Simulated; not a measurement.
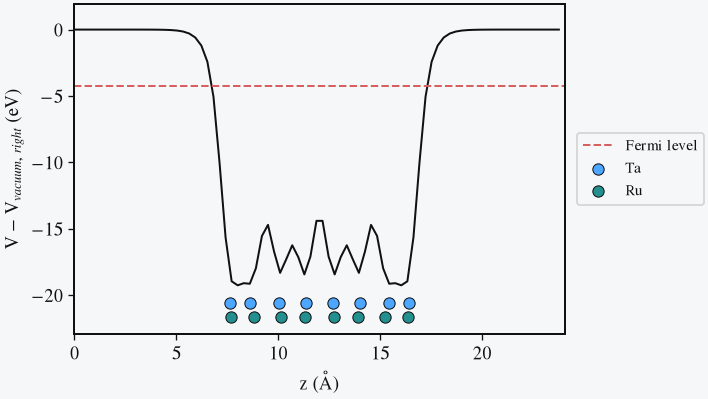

Plane-averaged electrostatic potential energy of an electron across the slab; circles at the bottom mark the heights of the atoms.

The material is a (211) slab cut from TaRu (Pm-3m), ended by TaRu planes, 16 atoms in the cell.

Computed with an electronic-structure code: DFT PBE, scalar-relativistic, plane waves, PAW, no spin polarisation, 8×7×1 k mesh, 420 eV cutoff.

Q: What is the work function?

A: The work function is 4.24 eV, the same on both faces. The two vacuum levels agree, so the slab has no net dipole along its normal.

Q: How thick are slab and vacuum?

A: The outermost atoms are 8.7 Å apart, which leaves 15.3 Å of vacuum in a cell 24.1 Å high.

Spin-orbit coupling is left out, which matters for Ta.

Time and hardware: the PBE single point behind this (16 atoms in its input) needed 3.5 min on 8 threads of Arm Neoverse V1, with a peak memory of 5.7 GiB. The host was shared, so the time is rough. The program was a development build.
